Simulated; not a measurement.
# C2H4BIn: one molecule under many settings, part 2 of 2

Gaussian basis; the settings change from run to run.

### 7 RPBE/def2-TZVPP

Options: a point charge of -1.00 e beside it.

in.yaml reads:

```yaml
crystal:
  periodic: [false, false, false]
  atoms:
    - {symbol: B, position_ang: [-0.390733, 0.976424, -0.338476]}
    - {symbol: C, position_ang: [0.651874, -0.063354, 0.173679]}
    - {symbol: C, position_ang: [1.295809, -1.024318, 0.569599]}
    - {symbol: In, position_ang: [-1.275067, -1.676846, 0.109811]}
    - {symbol: H, position_ang: [-0.610438, 1.841291, 0.474503]}
    - {symbol: H, position_ang: [-0.143086, 1.358729, -1.456406]}
    - {symbol: H, position_ang: [1.977298, -1.766532, 0.920188]}
    - {symbol: H, position_ang: [-1.505668, 0.354605, -0.452899]}
basis:
  gaussian: {orbitals: def2-TZVPP, point_charges: [{charge: -1.00, position_ang: [5.691, -0.231, 0.625]}]}
hamiltonian: {xc: {name: RPBE}}
```

Run with:

```
> dft run in.yaml --threads 2 --pin off --events-out ev --progress --plain --max-ram 4352MiB
```

Log:

```text
Functional definition: RPBE
  name "RPBE"
  cite "Hammer, Hansen & Nørskov, Phys. Rev. B 59, 7413 (1999) doi:10.1103/PhysRevB.59.7413"
  cite "Perdew, Burke & Ernzerhof, Phys. Rev. Lett. 77, 3865 (1996) doi:10.1103/PhysRevLett.77.3865"
  parameter kappa = 0.804
  parameter beta = 0.06672455060314922
  exchange = rpbe_x(kappa = kappa, mu = beta*pi^2/3)
  correlation = pbe_c(beta = beta)
1153 factors; their error is unknown
mean field evaluation 1: about -7979.3335 eV, gradient 6.4e1 eV
mean field evaluation 2: about -7855.1021 eV, gradient 1.7e2 eV
mean field evaluation 4: about -7990.3505 eV, gradient 2.3e1 eV
mean field evaluation 8: about -7991.5975 eV, gradient 1.4e-1 eV
mean field evaluation 16: about -7991.5845 eV, gradient 6.7e-4 eV
mean field -7991.58446105 eV, -293.6853120530 hartree, gradient 3.5e-5 eV, S^2 0.000000; 0 other end points of the search recorded, 0 dependent functions left out
reference -7991.58450910 eV, -293.6853138189 hartree; 21, 21 occupied and 178, 178 virtual orbitals, 1153 factors
Total energy: -7991.58450910 eV, -293.6853138189 hartree
```

Wall time 2.8 s (2 threads of Arm Neoverse V1, shared host).

### 8 r2SCAN/def2-TZVPP

Options: atoms shaken by 0.15 Å, finite nuclei, the search for lower states set to full.

in.yaml reads:

```yaml
crystal:
  periodic: [false, false, false]
  atoms:
    - {symbol: B, position_ang: [-0.738208, 1.269279, -0.069745]}
    - {symbol: C, position_ang: [0.567698, -0.220484, -0.017932]}
    - {symbol: C, position_ang: [1.499303, -0.961929, 0.586184]}
    - {symbol: In, position_ang: [-1.316086, -1.622626, -0.041025]}
    - {symbol: H, position_ang: [-0.542828, 1.889938, 0.402100]}
    - {symbol: H, position_ang: [-0.221874, 1.421329, -1.464481]}
    - {symbol: H, position_ang: [2.174602, -1.810348, 0.783607]}
    - {symbol: H, position_ang: [-1.374052, 0.418103, -0.533603]}
basis:
  gaussian: {orbitals: def2-TZVPP, nuclear_model: gaussian}
hamiltonian: {xc: {name: r2SCAN}}
scf: {lower_state_search: full}
output: {forces: true}
```

Launched as before.

Log (excerpt; [...] marks lines left out):

```text
Functional definition: r2SCAN
  name "r2SCAN"
  cite "Furness, Kaplan, Ning, Perdew & Sun, J. Phys. Chem. Lett. 11, 8208 (2020) doi:10.1021/acs.jpclett.0c02405"
  cite "Furness, Kaplan, Ning, Perdew & Sun, J. Phys. Chem. Lett. 11, 9248 (2020) doi:10.1021/acs.jpclett.0c03077"
  parent r2scan
[...]
1153 factors; their error is unknown
[...]
mean field -7982.42219496 eV, -293.3486049847 hartree, gradient 2.6e-5 eV, S^2 0.000000; 0 other end points of the search recorded, 0 dependent functions left out
[...]
reference -7982.42220947 eV, -293.3486055180 hartree; 21, 21 occupied and 178, 178 virtual orbitals, 1153 factors
Total energy: -7982.42220947 eV, -293.3486055180 hartree
Atom 0 at    -0.738208     1.269279    -0.069745 Å, force    -1.987775   -22.950513   -20.654676 eV/Å
Atom 1 at     0.567698    -0.220484    -0.017932 Å, force     4.397205    -1.817069     4.113755 eV/Å
Atom 2 at     1.499303    -0.961929     0.586184 Å, force    -4.290956     2.234018    -3.133265 eV/Å
Atom 3 at    -1.316086    -1.622626    -0.041025 Å, force     0.050698    -0.143723     0.151960 eV/Å
Atom 4 at    -0.542828     1.889938     0.402100 Å, force     5.761442    20.984072    17.008918 eV/Å
Atom 5 at    -0.221874     1.421329    -1.464481 Å, force    -1.005687     0.309569     2.417200 eV/Å
Atom 6 at     2.174602    -1.810348     0.783607 Å, force    -0.374804     0.996362    -0.108454 eV/Å
Atom 7 at    -1.374052     0.418103    -0.533603 Å, force    -2.550123     0.387283     0.204562 eV/Å
Dipole moment:    -0.195168    -0.787984     0.219725 e Å
```

Wall time 9 s (2 threads of Arm Neoverse V1, shared host).

Largest force 30.940 eV/Å, dipole 4.04 D.

### 9 CCSD/def2-mTZVPP

Options: charge +1, multiplicity 2, atoms shaken by 0.03 Å.

in.yaml reads:

```yaml
crystal:
  periodic: [false, false, false]
  atoms:
    - {symbol: B, position_ang: [-0.406908, 0.978581, -0.361791]}
    - {symbol: C, position_ang: [0.653719, -0.114254, 0.167027]}
    - {symbol: C, position_ang: [1.307576, -1.066207, 0.583684]}
    - {symbol: In, position_ang: [-1.257483, -1.703061, 0.079758]}
    - {symbol: H, position_ang: [-0.593907, 1.854817, 0.445999]}
    - {symbol: H, position_ang: [-0.116292, 1.319641, -1.486020]}
    - {symbol: H, position_ang: [2.019188, -1.712299, 0.908174]}
    - {symbol: H, position_ang: [-1.511630, 0.372812, -0.429869]}
basis:
  gaussian: {orbitals: def2-mTZVPP}
total_charge: 1
magnetization: {spin_polarized: true, initial_magnetization: 1}
hamiltonian: {xc: {name: HF}}
correlation: {method: ccsd}
```

The command is unchanged.

Log (excerpt; [...] marks lines left out):

```text
Functional definition: HF
  name "HF"
  cite "Fock, Z. Phys. 61, 126 (1930) doi:10.1007/BF01340294"
  parent pbe
[...]
1153 factors; integrals over basis functions are off by at most 1.1e-3 eV
[...]
mean field -7935.41104493 eV, -291.6209770863 hartree, gradient 4.8e-6 eV, S^2 0.768705; 8 other end points of the search recorded, 0 dependent functions left out
determinant -7935.41104493 eV, -291.6209770863 hartree, with singles and doubles -7948.56073548 eV, -292.1042193010 hartree
determinant -7934.02378292 eV, -291.5699961477 hartree, with singles and doubles -7947.61994050 eV, -292.0696457231 hartree
7 core orbitals not correlated: weight in the atoms' cores, before any rotation towards them, 1.000 or more for the frozen orbitals, at most 0.000 for the correlated occupied ones
reference -7935.41104493 eV, -291.6209770863 hartree; 14, 13 occupied and 92, 93 virtual orbitals, 1153 factors
second order -12.20441888 eV of doubles, -0.00000000 eV of singles
cycle   1  -13.09133189 eV  change   -4.8e-1 eV  update   2.6e-2
[...]
cycle  13  -13.12235612 eV  change   -1.4e-5 eV  update   3.3e-5
Total energy: -7948.53340105 eV, -292.1032147792 hartree
```

Wall time 61 s (2 threads of Arm Neoverse V1, shared host); peak memory 1.3 GiB.

⟨S²⟩ 0.769, T1 0.022.

### 10 revPBE0/def2-SVPD

Options: atoms shaken by 0.15 Å, D4 dispersion.

in.yaml reads:

```yaml
crystal:
  periodic: [false, false, false]
  atoms:
    - {symbol: B, position_ang: [-0.164688, 0.965387, -0.441406]}
    - {symbol: C, position_ang: [0.434493, -0.326734, 0.189711]}
    - {symbol: C, position_ang: [1.152265, -0.845046, 0.765629]}
    - {symbol: In, position_ang: [-1.351805, -1.727082, -0.057341]}
    - {symbol: H, position_ang: [-0.683272, 2.031664, 0.355473]}
    - {symbol: H, position_ang: [0.030873, 1.355745, -1.576561]}
    - {symbol: H, position_ang: [1.818227, -1.636091, 1.000097]}
    - {symbol: H, position_ang: [-1.510692, 0.344301, -0.635085]}
basis:
  gaussian: {orbitals: def2-SVPD}
hamiltonian: {xc: {name: revPBE0}, dispersion: d4}
output: {forces: true}
```

Same command.

Log (excerpt; [...] marks lines left out):

```text
Functional definition: revPBE0
  name "revPBE0"
  cite "Zhang & Yang, Phys. Rev. Lett. 80, 890 (1998) doi:10.1103/PhysRevLett.80.890"
  cite "Adamo & Barone, J. Chem. Phys. 110, 6158 (1999) doi:10.1063/1.478522"
  cite "Perdew, Burke & Ernzerhof, Phys. Rev. Lett. 77, 3865 (1996) doi:10.1103/PhysRevLett.77.3865"
[...]
1348 factors; integrals over basis functions are off by at most 9.2e-4 eV
[...]
mean field -7982.11565989 eV, -293.3373400286 hartree, gradient 6.1e-5 eV, S^2 0.000000; 0 other end points of the search recorded, 0 dependent functions left out
[...]
reference -7982.11570305 eV, -293.3373416148 hartree; 21, 21 occupied and 103, 103 virtual orbitals, 1348 factors
Total energy: -7982.57183329 eV, -293.3541040918 hartree
Atom 0 at    -0.164688     0.965387    -0.441406 Å, force    -4.430501     0.991901     0.428356 eV/Å
Atom 1 at     0.434493    -0.326734     0.189711 Å, force   -16.180500    17.337131   -14.336766 eV/Å
Atom 2 at     1.152265    -0.845046     0.765629 Å, force    18.848456   -15.941112    14.433955 eV/Å
Atom 3 at    -1.351805    -1.727082    -0.057341 Å, force    -1.250857    -0.319529    -0.353251 eV/Å
Atom 4 at    -0.683272     2.031664     0.355473 Å, force     1.393897    -2.175383    -1.003483 eV/Å
Atom 5 at     0.030873     1.355745    -1.576561 Å, force     0.525624    -0.415762     0.120662 eV/Å
Atom 6 at     1.818227    -1.636091     1.000097 Å, force     0.588366    -0.035696     0.870368 eV/Å
Atom 7 at    -1.510692     0.344301    -0.635085 Å, force     0.505515     0.558451    -0.159840 eV/Å
Dipole moment:     0.056958    -0.938268     0.202582 e Å
```

It took 3.7 s on 2 threads of Arm Neoverse V1, shared host.

Largest force 28.596 eV/Å, dipole 4.62 D.

### 11 All runs side by side

```tsv
level	charge	multiplicity	geometry	functions	energy (eV)	time
BHLYP/def2-SVP	0	1	relaxed	88	-7982.209	2.1 s
B97M-V/def2-TZVPD	0	3	shaken	203	-7985.849	1.7 min
revPBE0/def2-mTZVP	0	3	relaxed	105	-7985.234	6.5 s
wB97/def2-mTZVPP	0	3	relaxed, point charge	113	-7984.997	35 s
revPBE/def2-TZVPD	0	1	shaken, point charge	203	-7992.809	53 s
RPBE/def2-TZVPP	0	1	relaxed, point charge	199	-7991.585	2.8 s
r2SCAN/def2-TZVPP	0	1	shaken	199	-7982.422	9 s
CCSD/def2-mTZVPP	1	2	shaken	113	-7948.533	61 s
revPBE0/def2-SVPD	0	1	shaken	124	-7982.572	3.7 s
```

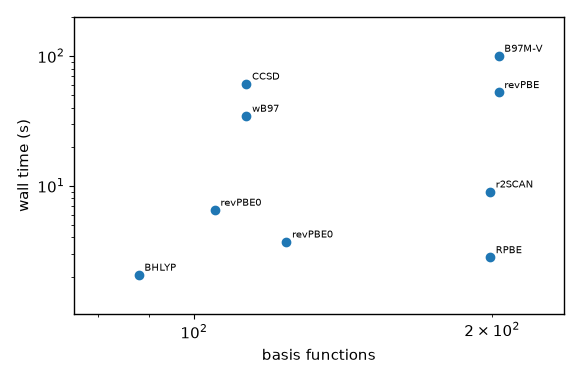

Wall time against the number of basis functions (shared host).

### 12 Results

This closing draws on all 2 parts.

| quantity | value |
| --- | --- |
| runs | 9 |
| quickest | BHLYP/def2-SVP, 2.1 s |
| slowest | B97M-V/def2-TZVPD, 1.7 min |

**Reading.** The runs differ in state or geometry as well as level, so their energies can't be set against each other. B97M-V/def2-TZVPD took 49 times as long as BHLYP/def2-SVP. The jobs differ in tasks and options as well as level.
